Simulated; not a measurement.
# P_i (6-fold void) in BP (F-43m), charge −3, part 2 of 2

One charge state (−3) of a self-interstitial in BP (F-43m), run in a cell of 54 host atoms with 1 P put in.

Plane-wave PAW DFT, r2SCAN; relaxation and single points of a defect supercell at fixed charge in a uniform background.

So far: Set-up; Relaxing the atoms, r2SCAN.

## 2. Relaxing the atoms, r2SCAN (continued)

Level of this step: plane-wave PAW DFT, r2SCAN; relaxation of all atoms of a defect supercell at fixed charge in a uniform background; PAW set soft_1.

Step by step:

| step | energy less that of the first step (eV) | largest force component (eV/Å) |
| --- | --- | --- |
| 1 | 0.0000 | 9.9657 |
| 2 | -3.7782 | 4.2796 |
| 3 | -5.3427 | 1.1906 |
| 4 | -6.0116 | 2.0911 |
| 5 | -6.3565 | 1.4711 |
| 6 | -6.8665 | 0.7185 |
| 7 | -7.0711 | 0.6955 |
| 8 | -7.1547 | 0.1636 |
| 9 | -7.1584 | 0.0664 |
| 10 | -7.1588 | 0.0371 |
| 11 | -7.1594 | 0.0042 |

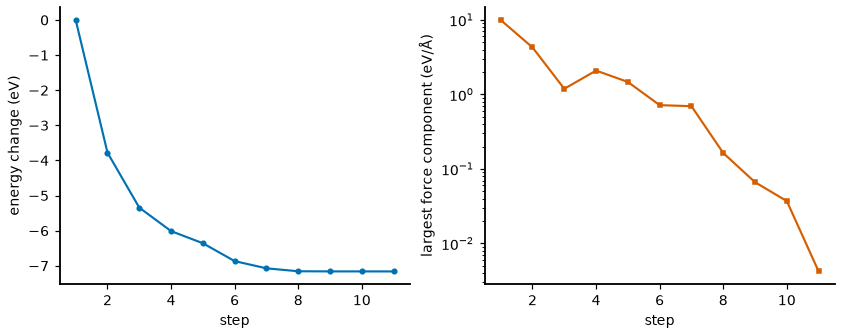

Energy and largest force along the relaxation.

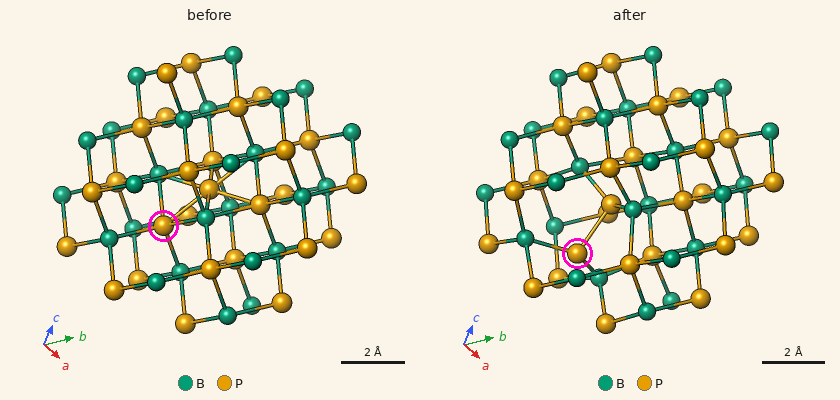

Before and after: the atoms that start within 5 Å of the centre. P50, which moves most, is ringed if it is among them.

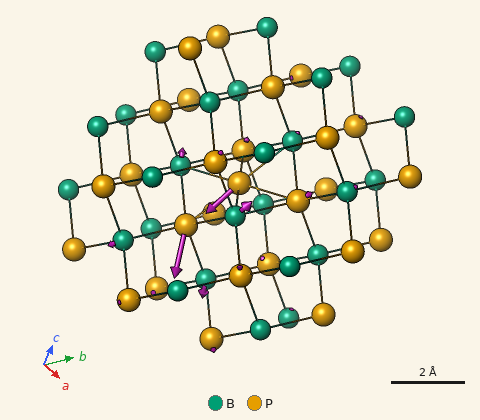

Displacements in the relaxation from the typed sites near the centre, exaggerated, the mean shift taken out; the longest in the cell stands for 1.02 Å.

The atoms that moved most (Å, from the sites as typed, ahead of the random displacement, the mean shift of all atoms taken out):

| atom | dx | dy | dz | length |
| --- | --- | --- | --- | --- |
| P50 | -0.876 | 0.361 | 0.369 | 1.017 |
| P55 | -0.733 | 0.191 | -0.191 | 0.781 |
| B3 | 0.334 | 0.103 | 0.109 | 0.366 |
| B1 | -0.265 | -0.114 | 0.087 | 0.301 |
| B39 | 0.184 | -0.091 | -0.101 | 0.229 |
| B15 | -0.132 | 0.063 | -0.102 | 0.178 |
| P38 | 0.156 | 0.021 | 0.080 | 0.176 |
| P20 | 0.101 | -0.059 | -0.038 | 0.123 |

The largest force component ends at 0.0042 eV/Å, within the tolerance of 0.02 eV/Å. The energy fell by 7.16 eV, counted from the randomly displaced start.

Neighbours of P55 at the end:

| atom | distance (Å) |
| --- | --- |
| B39 | 1.855 |
| B3 | 1.899 |
| P50 | 1.986 |
| P20 | 2.437 |
| P38 | 2.483 |
| B1 | 2.661 |
| B45 | 2.733 |
| P42 | 2.765 |

Among the bonds that opened: P50–B39 1.96 to 3.15 Å.

Among the atoms that came to bonding distance: P50–P8 2.45 Å (from 3.21).

## 3. Single point on the relaxed structure

This run also reports how far each state near the gap is spread, and the spin density at the nuclei.

The input, qm3_M2.point/input.yaml:

```yaml
crystal:
  checkpoint: "../qm3_M2.relax.run"
  host: checkpoint
total_charge: -3
basis:
  ecutwfc: 500
  xc_grid: 2
hamiltonian:
  xc: r2scan
  pseudopotentials: { kind: paw, paw: { folder: soft_1 } }
kpoints:
  mp_grid: { grid: [2, 2, 2], shift: [0.5, 0.5, 0.5] }
magnetization:
  spin_polarized: true
  initial_magnetization: 2
  spin_locking: { lock_magnetization: hard }
scf:
  occupations: { method: fixed }
  max_iter: 100
output:
  forces: true
  eigenvalues: true
  charged_corrections:
    epsilon: 9.31
    static_epsilon: 9.42
    defect_position: [0.791667, 0.125, 0.291667]
  eigenstates: { localisation: true }
  populations: true
  efg: {}
checkpoint:
  read: "../qm3_M2.relax.run"
  write: "../qm3_M2.point.run"
  compress: false
  write_wavefunctions: false
  write_every: 100000
```

On the command line:

```sh
dft run input.yaml --threads 4 --pin off --max-ram 7536MiB --backend cpu --events-out ev --progress --plain --runs-dir out
```

Numbers of over 12 decimals in the logs are rounded to 6 here.

Log:

```text
[...]
crystal.checkpoint: the structure is that of <dir>, a `relax` run, at its step 11: its result, under r2scan at a charge of -3 e; 55 atoms read, 0 with a starting moment; crystal.structure_sha256 for this input is
[...]
Crystal: 55 atoms, lattice volume = 630.129 Å³
Basis set: ecut = 500 eV, 16049 PW (Γ), exchange–correlation on 144×144×144 points (8 copies of the dense FFT grid, shifted against one another)
Bands: 168, of which v1, the nominal top of the filled ones, is band 112 counted from 1 (111 counted from 0)
Symmetry: 1 space group operations
[...]
k-points: 4 of 8 (time reversal used)
[...]
Stability of the state it starts from, as read at its close in the collinear treatment: not read, because the mixer in use, unlike msr1, does not test its closes by its own steps (another_mixer); its run was given moments
Starting moments: Σ|m| = 2 μB on 55 of 55 sites; this step starts from the density that it was given
[...]
SCF iter   1: F=—  HF=-25468.227196 eV  |F-HF|=—  |Δ(HF+E_count)|=         —  Δρ=2.78e-7 (↑2.76e-7 ↓2.78e-7)  dr2=1.83e-9  dr2_τ=9.90e-12  dr2_m=9.51e-12  M=2.000 μB ∫|m|=2.020 μB  β_m=1.20  ethr=2.59e-12  ⟨swp⟩=3.4  Hψ=3157  notcnv=0
[...]
SCF iter   2: F=-25468.227196 eV  HF=-25468.227196 eV  |F-HF|=2.40e-10  |Δ(HF+E_count)|=  3.20e-10  Δρ=2.09e-7 (↑2.09e-7 ↓2.08e-7)  dr2=1.06e-9  dr2_τ=5.41e-12  dr2_m=1.38e-13  M=2.000 μB ∫|m|=2.020 μB  ethr=1.00e-12  ⟨swp⟩=1.8  Hψ=1386  notcnv=0
SCF 1 converged in 2 iterations: F = -25468.227196 eV  dr2 = 1.06e-9
[...]
this state was not tested for a lower state beside it, because the mixer in use, unlike msr1, does not test its closes by its own steps (another_mixer; see scf.mixing.algorithm and scf.lower_state_search)
SCF converged after 2 iterations
Magnetization: 2.0000 μB (113.0000 up, 111.0000 down)
Absolute magnetization: 2.0209 μB (∫|ρ↑−ρ↓|, with the PAW one-centre terms)
[...]
Per-site moments (μB) at R_I (Å): [(0.021650, 0.770800), (0.014751, 0.806655), (0.027818, 0.770061), [... 52 left out ...]
Free energy (F): -25468.227196 eV
[...]
Internal energy: -25468.227196 eV  (E = F + TS)
E sigma→0 (E₀):  -25468.227196 eV
Fermi energy:    11.508936 (↑ 11.865000, ↓ 10.333881) eV
[...]
--- Forces (eV/Å), atoms counted from 1 ---
  atom   1  B     -0.00348897    -0.00051233    -0.00091488
  atom   2  P      0.00121421    -0.00010544     0.00173655
  atom   3  B      0.00103416    -0.00060500     0.00002746
  [... 3 atoms left out ...]
  atom   7  B     -0.00038741    -0.00144501     0.00105791
  [... 12 atoms left out ...]
  atom  20  P      0.00160415     0.00044662     0.00104671
  [... 17 atoms left out ...]
  atom  38  P      0.00263039     0.00122488     0.00007223
  atom  39  B     -0.00054652     0.00049835    -0.00018806
  [... 2 atoms left out ...]
  atom  42  P      0.00146013     0.00244305    -0.00122924
  atom  43  B     -0.00089872    -0.00114267     0.00192091
  [... 1 atom left out ...]
  atom  45  B     -0.00256400    -0.00050059    -0.00242456
  [... 4 atoms left out ...]
  atom  50  P      0.00275506     0.00093375    -0.00281508
  [... 4 atoms left out ...]
  atom  55  P     -0.00245980    -0.00204355    -0.00156374
  max |Σ_I F_I| component: 2.33e-3 eV/Å
--- PAW observables at the nuclei: V_zz in 10²¹ V/m², potentials from the cell's mean, atoms counted from 1 ---
  [... 4 lines on atoms farther from the defect left out ...]
  atom   3  B  V_zz =    +0.372656   η = 0.4645   by run symmetry: allowed
            electrostatic potential = -327.008658 V   contact ρ = 485.535105 e/Å³   contact ρ_s (e/Å³): all electrons +0.312781, valence +0.305154
  [... 6 lines on atoms farther from the defect left out ...]
  atom   7  B  V_zz =    -0.098971   η = 0.6045   by run symmetry: allowed
[...]
atom  20  P  V_zz =    -1.578806   η = 0.5582   by run symmetry: allowed
[...]
atom  38  P  V_zz =    +1.256001   η = 0.4950   by run symmetry: allowed
[...]
atom  39  B  V_zz =    -0.400146   η = 0.8308   by run symmetry: allowed
[...]
atom  42  P  V_zz =    +0.936826   η = 0.4070   by run symmetry: allowed
[...]
atom  43  B  V_zz =    -0.040591   η = 0.8120   by run symmetry: allowed
[...]
atom  45  B  V_zz =    +0.139418   η = 0.1020   by run symmetry: allowed
[...]
atom  50  P  V_zz =    -5.555552   η = 0.3624   by run symmetry: allowed
[...]
atom  55  P  V_zz =    -5.538862   η = 0.4337   by run symmetry: allowed
[...]
--- Charged-cell corrections in eV (Makov–Payne, q = -3.000 e, ε = 9.310 of the electrons, 9.420 with the ions) ---
[...]
E_corr1          = +2.344829  (monopole, q²α_M/2εL)
  F Makov-Payne    = n/a  (the rows are of the electrons' constant alone; dft place-levels tells what screens the charge)
[...]
--- Band table (eV; the first three rows and the last of 8) ---
[...]
[... further k-points left out ...]
--- Löwdin populations: 55 sites ---
  site symbol       q [e]    m [muB]
     0      B      3.7098     0.0572
     1      P      4.3325     0.0364
     2      B      3.7162     0.0705
  [... 3 atoms left out ...]
     6      B      3.6732     0.0210
  [... 12 atoms left out ...]
    19      P      4.2680     0.0234
  [... 17 atoms left out ...]
    37      P      4.2752     0.0500
    38      B      3.7470     0.0518
  [... 2 atoms left out ...]
    41      P      4.3389     0.0145
    42      B      3.6746     0.0250
  [... 1 atom left out ...]
    44      B      3.6849     0.0421
  [... 4 atoms left out ...]
    49      P      4.7230     0.0407
  [... 4 atoms left out ...]
    54      P      4.7292     0.0734
  spilling = 0.011030 (of n_electrons = 224.000000)
```

Wall time 26 s (4 threads of Intel Xeon 6975P-C (Granite Rapids), shared host); peak memory 3 GiB; 98 s of CPU time.

States next to the filling edge at the first k-point, on the run's own zero (eigenstates.tsv). The participation number counts the atoms that a state is spread over, of 55; bands count from 0.

| spin | band | energy (eV) | occupation | participation | largest share on | share |
| --- | --- | --- | --- | --- | --- | --- |
| down | 105 | 8.369 | 1.00 | 52.1 | P14 | 0.03 |
| down | 106 | 8.746 | 1.00 | 19.2 | P50 | 0.16 |
| down | 107 | 9.050 | 1.00 | 37.8 | P55 | 0.08 |
| down | 108 | 9.214 | 1.00 | 51.5 | B27 | 0.04 |
| down | 109 | 9.505 | 1.00 | 14.0 | P55 | 0.23 |
| down | 110 | 9.871 | 1.00 | 11.2 | P50 | 0.24 |
| down | 111 | 11.153 | 0.00 | 52.1 | P50 | 0.03 |
| down | 112 | 11.320 | 0.00 | 51.5 | P30 | 0.03 |
| down | 113 | 11.364 | 0.00 | 50.9 | P30 | 0.03 |
| down | 114 | 11.545 | 0.00 | 51.4 | P2 | 0.03 |
| down | 115 | 11.621 | 0.00 | 44.8 | P24 | 0.04 |
| up | 107 | 9.006 | 1.00 | 36.6 | P55 | 0.09 |
| up | 108 | 9.171 | 1.00 | 51.9 | B27 | 0.04 |
| up | 109 | 9.445 | 1.00 | 14.9 | P55 | 0.22 |
| up | 110 | 9.791 | 1.00 | 11.0 | P50 | 0.25 |
| up | 111 | 11.034 | 1.00 | 50.9 | P50 | 0.04 |
| up | 112 | 11.215 | 1.00 | 51.9 | P30 | 0.03 |
| up | 113 | 11.284 | 0.00 | 50.8 | P30 | 0.03 |
| up | 114 | 11.456 | 0.00 | 50.6 | P2 | 0.04 |
| up | 115 | 11.542 | 0.00 | 45.7 | P24 | 0.04 |
| up | 116 | 11.593 | 0.00 | 43.0 | P10 | 0.04 |
| up | 117 | 11.659 | 0.00 | 52.6 | P50 | 0.03 |

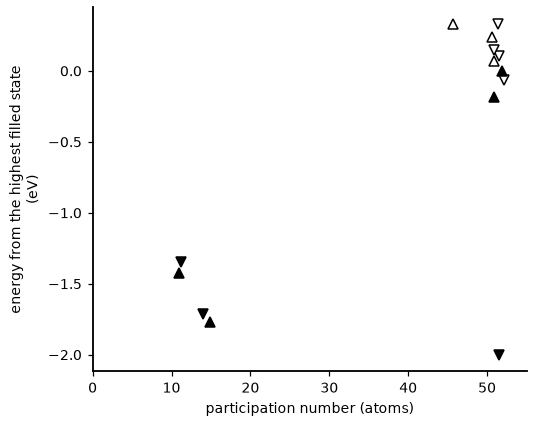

States next to the filling edge at the first k-point: energy against spread. Filled marks are occupied, open marks empty; triangles up and down are the spins.

Under r2SCAN at the first k-point of a 2×2×2 shifted mesh, the highest filled state is spin up, spread over 52 of 55 atoms, and the lowest empty one, 0.06 eV below it, is spin down, spread over 52 of 55 atoms.

Valence electrons by atom (Löwdin), nearest atoms first, with the excess over far atoms of the same element, which can also hold differences between inequivalent host sites (the log counts sites from 0):

| atom | distance from the centre (Å) | electrons | excess |
| --- | --- | --- | --- |
| P55 | 0.78 | 4.729 | 0.409 |
| B3 | 1.94 | 3.716 | 0.032 |
| B45 | 1.95 | 3.685 | 0.001 |
| B39 | 1.96 | 3.747 | 0.063 |
| P20 | 1.98 | 4.268 | -0.052 |
| P38 | 2.00 | 4.275 | -0.045 |
| P50 | 2.75 | 4.723 | 0.403 |
| P42 | 2.87 | 4.339 | 0.019 |

The atoms' spheres hold 0.60 of the 2 μB, none over 0.03 μB.

Isotropic hyperfine couplings from the contact spin densities (Fermi contact term with core polarisation, no dipolar part), the largest:

| atom | isotope | distance from the centre (Å) | contact spin density (e/Å³) | A (MHz) |
| --- | --- | --- | --- | --- |
| P38 | 31P | 2.00 | 0.738 | 99.0 |
| P26 | 31P | 3.77 | 0.697 | 93.6 |
| P4 | 31P | 4.39 | 0.675 | 90.6 |
| P55 | 31P | 0.78 | 0.670 | 89.8 |
| P2 | 31P | 4.89 | 0.625 | 83.9 |
| P30 | 31P | 4.35 | 0.565 | 75.8 |
| P50 | 31P | 2.75 | 0.532 | 71.3 |
| P52 | 31P | 2.99 | 0.447 | 60.0 |
| P54 | 31P | 4.42 | 0.366 | 49.1 |
| P46 | 31P | 4.33 | 0.354 | 47.5 |

## 4. Outcome

```json
{
  "charge": "−3",
  "total moment": "2.00 μB, locked in the input",
  "energy over the lowest state of this charge, uncorrected": "0.39 eV",
  "energy gained in the first finished relaxation of this state as set up": "7.16 eV, from the start as set up",
  "largest displacement from the places given at the start": "1.02 Å",
  "neighbours of P55": "B 1.85, B 1.90, P 1.99, P 2.44, P 2.48, B 2.66 Å",
  "highest filled state at the first k-point": "spin up, spread over 52 of 55 atoms",
  "lowest empty state at the first k-point": "0.06 eV below it, spin down, spread over 52 of 55 atoms"
}
```

In words: At charge −3 the cell relaxes by 7.16 eV from its start (a figure that depends in part on that start) in its first finished relaxation; after the last one (r2SCAN) atoms stand up to 1.02 Å from the places given at the start; at the first k-point the highest filled state is spread over 52 of 55 atoms and the lowest empty one lies 0.06 eV below it. Another run of this charge, with another spin or start, lies 0.39 eV lower under r2SCAN at a 2×2×2 shifted mesh, so this is not the ground state. The energy fell by 7.159 eV from the randomly displaced start; against the sites as typed, P50 ends farthest off, by 1.02 Å, once the mean shift is taken out. P55 ends 0.78 Å from where it was put, so the defect's name tells the start alone. Under r2SCAN the spin or a carrier reads as spread out; as far as it is, those hyperfine couplings shrink as the cell grows and aren't those of a centre alone. What this leaves open: r2SCAN makes the gap too small and tends to spread out bound carriers.

[Logs are printed without paths, hosts, clocks, repeated set-up lines and the standing remarks that a program may print on its own settings, such as how far it seeks lower states.]

[Hosts, paths, dates, database ids (printed as entryN), source tags and the programs' standing remarks are cut or masked in the printed files.]

[A defect's name tells the site on which it was built; relaxed atoms can leave that site.]

[For some hosts the program warned that the k-mesh of the response run may be too coarse for force constants and the static dielectric constant; such warnings are not shown here.]
